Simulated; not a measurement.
# BAs: what the settings do to the optical spectrum

Aim: to see which settings the spectrum of BAs depends on, and what each costs.

Calculated with an electronic-structure code; DFT, PBE, plane-wave PAW, default files, scalar-relativistic, independent-particle optical response without local fields.

## Step 1: The structure

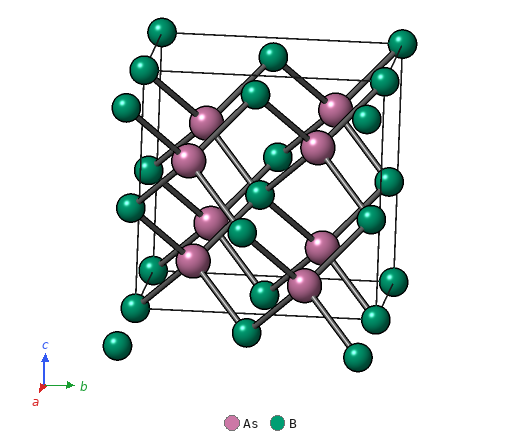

Start, viewed slightly off an axis; arsenic pink, boron teal. 2×1×1 cells are drawn. This picture shows the conventional cell, with its axes. Bonds to atoms that aren't drawn are left out. Some periodic images of atoms are drawn too.

## Step 2: Spectrum

With the density converged, the vertical transitions are summed over the zone.

File input.yaml:

```yaml
crystal:
  lattice:
    - [0.0, 2.3885, 2.3885]
    - [2.3885, 0.0, 2.3885]
    - [2.3885, 2.3885, 0.0]
  atoms:
    - { symbol: As, position: [0.75, 0.75, 0.75] }
    - { symbol: B, position: [0.0, 0.0, 0.0] }
kpoints:
  mp_grid: { grid: [8, 8, 8] }
scf:
  occupations: { method: fixed }
hamiltonian:
  xc: pbe
  pseudopotentials: { kind: paw }
output:
  optics:
    e_range: [0, 20]
    de: 0.05
    sigma: 0.1
    nscf_kmesh: { grid: [12, 12, 12] }
    bands: { spectra_wanted_up_to: 20 }
```

Started as:

```sh
> dft run input.yaml --threads 4 --pin off --max-ram 8192MiB --backend cpu --events-out ev --progress --plain --runs-dir out
```

Numbers of over 12 decimals in the logs are rounded to 6 here.

Output:

```text
[...]
Crystal: 2 atoms, lattice volume = 27.252 Å³
Basis set: ecut = 420 eV, 531 PW (Γ)
Bands: 13, of which v1, the nominal top of the filled ones, is band 9 counted from 1 (8 counted from 0)
[...]
Space group: F-43m (ITA 216), of the structure as read, at distance tolerance 3.0e-5 Å
k-points: 29 of 512 (time reversal used)
[...]
preconditioner: auto → none  [insulator: Δε(μ)=1.198 eV  Ē_g=12.415 eV  n_scr=8 (ndim 8)  ℏωp=20.1 eV  f_vac=0.001  ε∞_Penn≈3.6]
[...]
SCF 1 converged in 8 iterations: F = -5012.098094 eV  dr2 = 4.41e-12
[...]
SCF converged after 8 iterations
Free energy (F): -5012.098094 eV
[...]
Fermi energy:    11.126702 eV
[...]
(head of the table of spectra)
# eps_inf(xx yy zz) = 10.100309 10.100309 10.100309
# eps_inf_bands = all
# eps_inf_summed_bands(xx yy zz) = 10.061796 10.061796 10.061796
# eps_inf_completed(xx yy zz) = 10.100309 10.100309 10.100309
# k_sum = mesh_cells
# eps2_relative_error = 0.0019
# eps_inf_relative_error = 0.0037
# f_sum_n_eff(xx yy zz) = 8.541911 8.541911 8.541911 of n_electrons = 18.000000
# f_sum_n_eff_momentum_only(xx yy zz) = 8.291066 8.291066 8.291066
# n_bands = 25
# n_bands_set_by = photon_energy
# valid_up_to_ev = 30.975114
# evaluated_top_ev = 73.150000
# all_electron_strengths = true
# band_completion = completed
# lanczos_steps = 6
# wanted_up_to_ev = 20.000000
# change_inside_cells = 0.0001 (estimated)
```

Elapsed: 5.5 s, on 4 threads of Arm Neoverse V2, shared host; peak memory 0.59 GiB; 20 s of CPU time.

This step gave:

| Quantity | Value |
| --- | --- |
| electronic dielectric constant ε∞, mean over x, y and z (by symmetry where fewer were run) | 10.10 |
| absorption onset, first axis (α over 10⁴ cm⁻¹, or the direct gap if that lies higher) | 3.281 eV |
| main peak of Im epsilon, first axis | 5.589 eV |
| photocurrent from vertical transitions in a film 500 nm thick on a perfect mirror (two passes), AM1.5G, no front reflection, all carriers collected | 0.8648 mA/cm² |
| least direct gap on the mesh | 3.281 eV |
| bands summed | 25 |
| spectra valid up to | 30.98 eV |
| program's estimate of the k-sum error in Im epsilon | 0.19 % |
| electrons in the f-sum | 8.542 |

The Im ε, any direction has structure finer than the step of the table below, so its rows give means over 1 eV, whole bins alone (the curve runs from 0 to 20 eV). Peaks (eV: height): 5.6: 48.4.

The Im ε, any direction by photon energy; means over each step:

```
photon energy (eV)  Im ε, any direction
                 2                    0
                 3                0.638
                 4                 8.85
                 5                 19.8
                 6                 24.7
                 7                 11.8
                 8                 6.09
                 9                 3.49
                10                 2.22
                11                 1.76
                12                 1.36
                13                 1.15
                14                0.886
                15                0.731
                16                0.546
                17                0.488
                18                0.414
                19                0.384
```

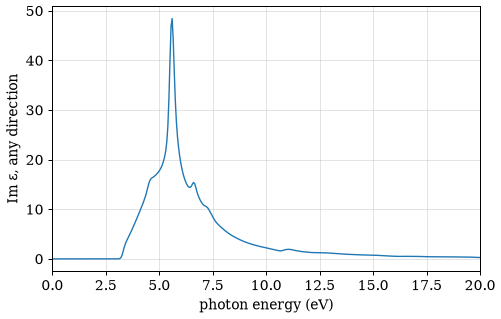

Im ε, any direction against photon energy.

## Step 3: Spin-orbit coupling

Does spin-orbit coupling matter here? It needs spinor wave functions, so it costs several times more.

This step: DFT, PBE, plane-wave PAW, default files, with spin-orbit coupling, independent-particle optical response without local fields.

Changes to input.yaml since step 2:

```diff
@@ -14,3 +14,6 @@
   xc: pbe
-  pseudopotentials: { kind: paw }
+  pseudopotentials: { kind: paw_fr }
+magnetization:
+  noncollinear: true
+  spin_orbit: true
 output:
```

Output:

```text
[...]
Crystal: 2 atoms, lattice volume = 27.252 Å³
Basis set: ecut = 420 eV, 531 PW (Γ)
Bands: 26, of which v1, the nominal top of the filled ones, is band 18 counted from 1 (17 counted from 0)
[...]
k-points: 29 of 512 (time reversal used)
[...]
SCF 1 converged in 9 iterations: F = -5012.224295 eV  dr2 = 3.59e-13
[...]
SCF converged after 9 iterations
Magnetization: |M| = 0.0000 μB,  M = (+0.0000, +0.0000, +0.0000) μB
[...]
Free energy (F): -5012.224295 eV
[...]
Fermi energy:    11.191029 eV
[...]
(head of the table of spectra)
# eps_inf(xx yy zz) = 10.101986 10.101986 10.101986
# eps_inf_bands = all
# eps_inf_summed_bands(xx yy zz) = 10.062743 10.062743 10.062743
# eps_inf_completed(xx yy zz) = 10.101986 10.101986 10.101986
# k_sum = mesh_cells
# eps2_relative_error = 0.0017
# eps_inf_relative_error = 0.0037
# f_sum_n_eff(xx yy zz) = 8.502620 8.502620 8.502620 of n_electrons = 18.000000
# f_sum_n_eff_momentum_only(xx yy zz) = 8.275951 8.275951 8.275951
# n_bands = 49
# n_bands_set_by = photon_energy
# valid_up_to_ev = 30.926864
# evaluated_top_ev = 73.600000
# all_electron_strengths = true
# band_completion = completed
# lanczos_steps = 6
# wanted_up_to_ev = 20.000000
# change_inside_cells = 0.0001 (estimated)
```

The job ended after 30 s (4 threads; peak memory 1 GiB).

This step gave:

- absorption onset, first axis (α over 10⁴ cm⁻¹, or the direct gap if that lies higher): 3.104 eV
- photocurrent from vertical transitions in a film 500 nm thick on a perfect mirror (two passes), AM1.5G, no front reflection, all carriers collected: 1.362 mA/cm²
- least direct gap on the mesh: 3.075 eV
- bands summed: 49
- spectra valid up to: 30.93 eV
- program's estimate of the k-sum error in Im epsilon: 0.17 %
- electrons in the f-sum: 8.503

The Im ε has structure finer than the step of the table below, so its rows give means over 2 eV, whole bins alone (the curve runs from 0 to 20 eV). Peaks (eV: height): base run 5.6: 48.4; spin-orbit coupling 5.6: 48.2.

The runs together. The Im ε by photon energy; means over each step:

```
photon energy (eV)  base run  spin-orbit coupling
                 2         0               6.1e-4
                 4      8.89                 8.89
                 6      21.5                 21.4
                 8      6.55                 6.56
                10      2.31                 2.31
                12      1.43                 1.43
                14     0.907                0.909
                16     0.574                0.574
                18     0.424                0.425
```

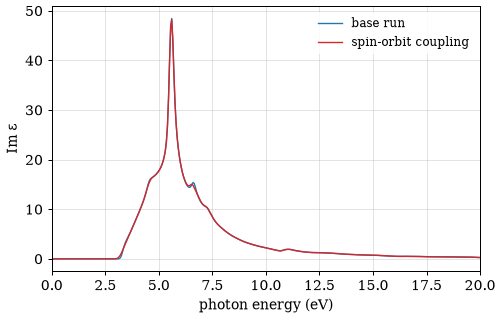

Im ε, plotted against photon energy.

ε∞ stays at 10.1, the least direct gap goes from 3.28 to 3.08 eV, the onset goes from 3.28 to 3.10 eV and the main peak stays at 5.59 eV, at 5.5 times the base run's time.

## Step 4: Static response with local fields, r2SCAN

Perturbation theory gives the static response with local fields and the functional's kernel, and it needs no empty bands.

This step: DFT, r2SCAN, plane-wave PAW, default files, scalar-relativistic, static field response by perturbation theory with local fields.

input.yaml, the sections that differ from step 3:

```yaml
hamiltonian:
  xc: r2scan
  pseudopotentials: { kind: paw }
dielectric: {}
# crystal, kpoints, scf: as in step 3
# magnetization: removed
# output: removed
```

Output:

```text
[...]
Crystal: 2 atoms, lattice volume = 27.252 Å³
Basis set: ecut = 500 eV, 701 PW (Γ), exchange–correlation on 100×100×100 points (64 copies of the dense FFT grid, shifted against one another)
Bands: 13, of which v1, the nominal top of the filled ones, is band 9 counted from 1 (8 counted from 0)
[...]
k-points: 95 of 512 (irreducible under 4 space group operations, time reversal used)
[...]
SCF 1 converged in 8 iterations: F = -5021.339366 eV  dr2 = 1.25e-11
[...]
DFPT response loops at Γ: preconditioner auto → none (the input reference at scf.mixing.eps_inf says where Resta's filter doesn't serve); β = 0.50; Broyden in place of MSR1
[...]
Bands: 10, of which v1, the nominal top of the filled ones, is band 9 counted from 1 (8 counted from 0)
k-points: 60 of 512 (irreducible under 6 space group operations, time reversal used)
[...]
SCF 1 converged in 3 iterations: F = -5021.341260 eV  dr2 = 3.56e-8
[...]
SCF converged after 8 iterations
Free energy (F): -5021.339366 eV
[...]
Fermi energy:    11.038712 eV
[...]
ε∞ (high-frequency dielectric tensor):
[...]
solved inside a basis spanned on kpoints, on 8×8×8 k-points, its susceptibility summed on 12×12×12: ε∞ is read to err by 3.2e-2, Z* by 1.5e-2 e (field_mesh: kpoints solves on kpoints); Z* is corrected for what the basis lacks
```

Elapsed: 17 s, on 4 threads; peak memory 0.61 GiB; 62 s of CPU time.

Numbers from this step:

```
electronic dielectric constant ε∞, mean over x, y and z (by symmetry where fewer were run) : 9.302
```

ε∞ with local fields:

```
9.30 0.00 0.00
0.00 9.30 0.00
0.00 0.00 9.30
```

Diagonal elements. Born, by row:

```
atom  Z*xx (e)  Z*yy (e)  Z*zz (e)
 As1     0.385     0.385     0.385
  B2    -0.385    -0.385    -0.385
```

The ε∞ with local fields is isotropic, 9.30.

## Step 5: All-electron LAPW

The same functional with all electrons and no frozen core.

This step: DFT, PBE, all-electron LAPW, scalar-relativistic, independent-particle optical response without local fields.

input.yaml, the sections that differ from step 4:

```yaml
hamiltonian:
  xc: pbe
  pseudopotentials: { kind: all_electron, lapw: {} }
output:
  optics:
    e_range: [0, 20]
    de: 0.05
    sigma: 0.1
    nscf_kmesh: { grid: [14, 14, 14] }
    bands: { spectra_wanted_up_to: 20 }
# crystal, kpoints, scf: as in step 4
# dielectric: removed
```

Output:

```text
[...]
Crystal: 2 atoms, lattice volume = 27.252 Å³
Basis set: ecut = 373.250555 eV, 459 PW (Γ), exchange–correlation at level 2
Bands: 18, of which v1, the nominal top of the filled ones, is band 14 counted from 1 (13 counted from 0)
[...]
k-points: 29 of 512 (time reversal used)
[...]
SCF 1 converged in 9 iterations: F = -62200.165960 eV  dr2 = 4.06e-13
[...]
SCF converged after 9 iterations
Free energy (F): -62200.165960 eV
[...]
Fermi energy:    11.725265 eV
[...]
(head of the table of spectra)
# eps_inf(xx yy zz) = 10.069201 10.069201 10.069201
# eps_inf_bands = summed_not_served
# eps_inf_summed_bands(xx yy zz) = 10.069201 10.069201 10.069201
# eps_inf_relative_error = 0.0043
# f_sum_n_eff(xx yy zz) = 9.693160 9.693160 9.693160 of n_electrons = 28.000000
# n_bands = 35
# n_bands_set_by = photon_energy
# valid_up_to_ev = 37.899515
# evaluated_top_ev = 229.750000
```

Wall time 8.8 s (4 threads); peak memory 0.36 GiB; 33 s of CPU time.

Numbers from this step:

```
electronic dielectric constant ε∞, mean over x, y and z (by symmetry where fewer were run) : 10.07
least direct gap on the mesh                                                               : 3.284 eV
bands summed                                                                               : 35
spectra valid up to                                                                        : 37.90 eV
electrons in the f-sum                                                                     : 9.693
```

The sum runs over mesh points 0.16 Å⁻¹ apart with no interpolation, so peaks are partly noise of the mesh and static values carry its error.

The Im ε has structure finer than the step of the table below, so its rows give means over 1 eV, whole bins alone (the curve runs from 0 to 20 eV). Peaks (eV: height): base run 5.6: 48.4; all-electron LAPW 5.0: 24.9, 5.5: 54.7, 6.3: 39.8.

The runs together. Im ε against photon energy; means over each step:

```
photon energy (eV)  base run  all-electron LAPW
                 2         0                  0
                 3     0.638              0.472
                 4      8.85               9.45
                 5      19.8               20.2
                 6      24.7               25.7
                 7      11.8               9.60
                 8      6.09               6.77
                 9      3.49               3.40
                10      2.22               1.96
                11      1.76               1.94
                12      1.36               1.22
                13      1.15               1.17
                14     0.886              0.869
                15     0.731              0.783
                16     0.546              0.517
                17     0.488              0.481
                18     0.414              0.405
                19     0.384              0.378
```

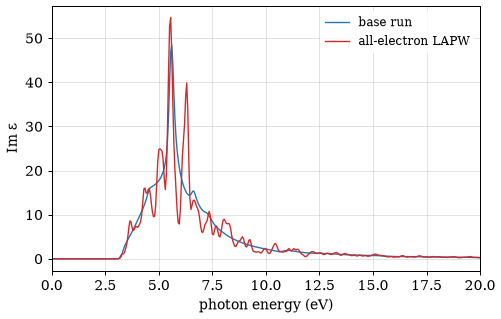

Im ε, plotted against photon energy.

ε∞ stays at 10.1 and the least direct gap stays at 3.28 eV, at 1.6 times the base run's time. This run lacks the estimate for the higher bands; the summed bands alone gave 10.1 in the other. Part of this change is the error of a sum at mesh points without interpolation, not the method.

## Step 6: Norm-conserving files

Norm-conserving potentials need a higher cutoff and treat the core region otherwise than PAW, so they check the potentials.

This step: DFT, PBE, plane waves, norm-conserving files, scalar-relativistic, independent-particle optical response without local fields.

input.yaml, the sections that differ from step 5:

```yaml
hamiltonian:
  xc: pbe
  pseudopotentials: { kind: nc }
output:
  optics:
    e_range: [0, 20]
    de: 0.05
    sigma: 0.1
    nscf_kmesh: { grid: [12, 12, 12] }
    bands: { spectra_wanted_up_to: 20 }
# crystal, kpoints, scf: as in step 5
```

Output:

```text
[...]
Crystal: 2 atoms, lattice volume = 27.252 Å³
Basis set: ecut = 1142.878222 eV, 2421 PW (Γ)
Bands: 13, of which v1, the nominal top of the filled ones, is band 9 counted from 1 (8 counted from 0)
[...]
k-points: 29 of 512 (time reversal used)
[...]
SCF 1 converged in 7 iterations: F = -2967.313779 eV  dr2 = 1.12e-8
[...]
SCF converged after 7 iterations
Free energy (F): -2967.313779 eV
[...]
Fermi energy:    11.347510 eV
[...]
(head of the table of spectra)
# eps_inf(xx yy zz) = 10.057624 10.057624 10.057624
# eps_inf_bands = all
# eps_inf_summed_bands(xx yy zz) = 9.994825 9.994825 9.994825
# eps_inf_completed(xx yy zz) = 10.057624 10.057624 10.057624
# k_sum = mesh_cells
# eps2_relative_error = 0.0019
# eps_inf_relative_error = 0.0037
# f_sum_n_eff(xx yy zz) = 9.460457 9.460457 9.460457 of n_electrons = 18.000000
# f_sum_n_eff_momentum_only(xx yy zz) = 8.228413 8.228413 8.228413
# n_bands = 26
# n_bands_set_by = photon_energy
# valid_up_to_ev = 31.785876
# evaluated_top_ev = 74.850000
# band_completion = completed
# lanczos_steps = 10
# wanted_up_to_ev = 20.000000
# change_inside_cells = 0.0001 (estimated)
```

The job ended after 9.2 s (4 threads; peak memory 0.67 GiB; 35 s of CPU time).

Numbers from this step:

* electronic dielectric constant ε∞, mean over x, y and z (by symmetry where fewer were run): 10.06
* absorption onset, first axis (α over 10⁴ cm⁻¹, or the direct gap if that lies higher): 3.287 eV
* main peak of Im epsilon, first axis: 5.594 eV
* photocurrent from vertical transitions in a film 500 nm thick on a perfect mirror (two passes), AM1.5G, no front reflection, all carriers collected: 0.8504 mA/cm²
* least direct gap on the mesh: 3.287 eV
* bands summed: 26
* spectra valid up to: 31.79 eV
* program's estimate of the k-sum error in Im epsilon: 0.19 %
* electrons in the f-sum: 9.460

The Im ε has structure finer than the step of the table below, so its rows give means over 1 eV, whole bins alone (the curve runs from 0 to 20 eV). Peaks (eV: height): base run 5.6: 48.4; norm-conserving files 5.6: 48.2.

The runs together. The Im ε by photon energy; means over each step:

```
photon energy (eV)  base run  norm-conserving files
                 2         0                      0
                 3     0.638                  0.613
                 4      8.85                   8.74
                 5      19.8                   19.5
                 6      24.7                   24.6
                 7      11.8                   11.8
                 8      6.09                   6.05
                 9      3.49                   3.45
                10      2.22                   2.19
                11      1.76                   1.73
                12      1.36                   1.33
                13      1.15                   1.13
                14     0.886                  0.864
                15     0.731                  0.711
                16     0.546                  0.529
                17     0.488                  0.470
                18     0.414                  0.399
                19     0.384                  0.369
```

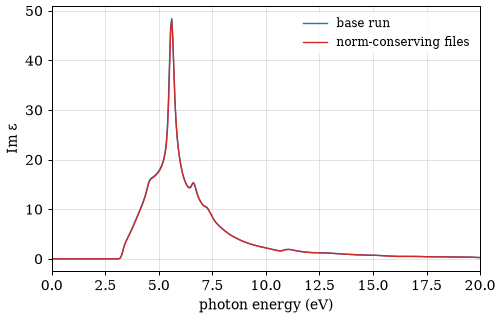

Im ε, plotted against photon energy.

ε∞ stays at 10.1, the least direct gap hardly moves (3.281 to 3.287 eV), the onset hardly moves (3.281 to 3.287 eV) and the main peak stays at 5.59 eV, at 1.7 times the base run's time.

## Step 7: The ladder

Missteps, static runs and runs along another axis are left out of this table.

Times are for 4 threads of Arm Neoverse V2, shared host. The runs compared:

```
no.                                  run  least direct gap on the mesh (eV)  electronic dielectric constant ε∞, mean over x, y and z (by symmetry where fewer were run)   time  memory (GiB)
  1                             spectrum                              3.281                                                                                       10.10  5.5 s          0.59
  2                  spin-orbit coupling                              3.075                                                                                       10.10   30 s           1.0
  3  all-electron LAPW (k not converged)                              3.284                                                                                       10.07  8.8 s          0.36
  4                norm-conserving files                              3.287                                                                                       10.06  9.2 s          0.67
```

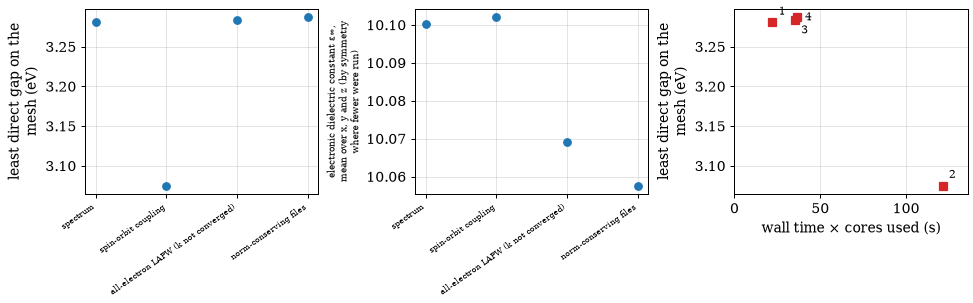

The series as plots; the last panel sets the first result against cost, with the runs numbered as in the table.

## Step 8: Results

```
electronic dielectric constant ε∞, mean over x, y and z (by symmetry where fewer were run) (independent particles)                                  : 10.1
absorption onset, first axis (α over 10⁴ cm⁻¹, or the direct gap if that lies higher)                                                               : 3.28 eV
main peak of Im epsilon, first axis                                                                                                                 : 5.59 eV
photocurrent from vertical transitions in a film 500 nm thick on a perfect mirror (two passes), AM1.5G, no front reflection, all carriers collected : 0.865 mA/cm²
electronic dielectric constant ε∞, mean over x, y and z (by symmetry where fewer were run) (static response with local fields, r2SCAN)              : 9.30
```

**Reading.** ε∞ changes by under 1 % in “norm-conserving files”, “all-electron LAPW” and “spin-orbit coupling”. Lines 0.1 eV wide carry a tail of absorption under the direct gap, past the threshold already at 3.20 eV. Across the runs of step 7 the least direct gap on the mesh runs from 3.08 eV (spin-orbit coupling) to 3.29 eV (norm-conserving files), while the wall time spans a factor of 5.5. In the base spectrum excitons and phonon-assisted transitions are missing, and so are local fields; PBE gaps are as a rule too small, which pulls the onset down and ε∞ up. In the base run ε includes the program's bounded estimate of what the bands above those summed add.

[Logs are printed without paths, hosts, clocks, repeated set-up lines and the standing remarks that a program may print on its own settings, such as how far it seeks lower states.]

[Hosts, paths, dates, database ids (printed as entryN), source tags and the programs' standing remarks are cut or masked in the printed files.]
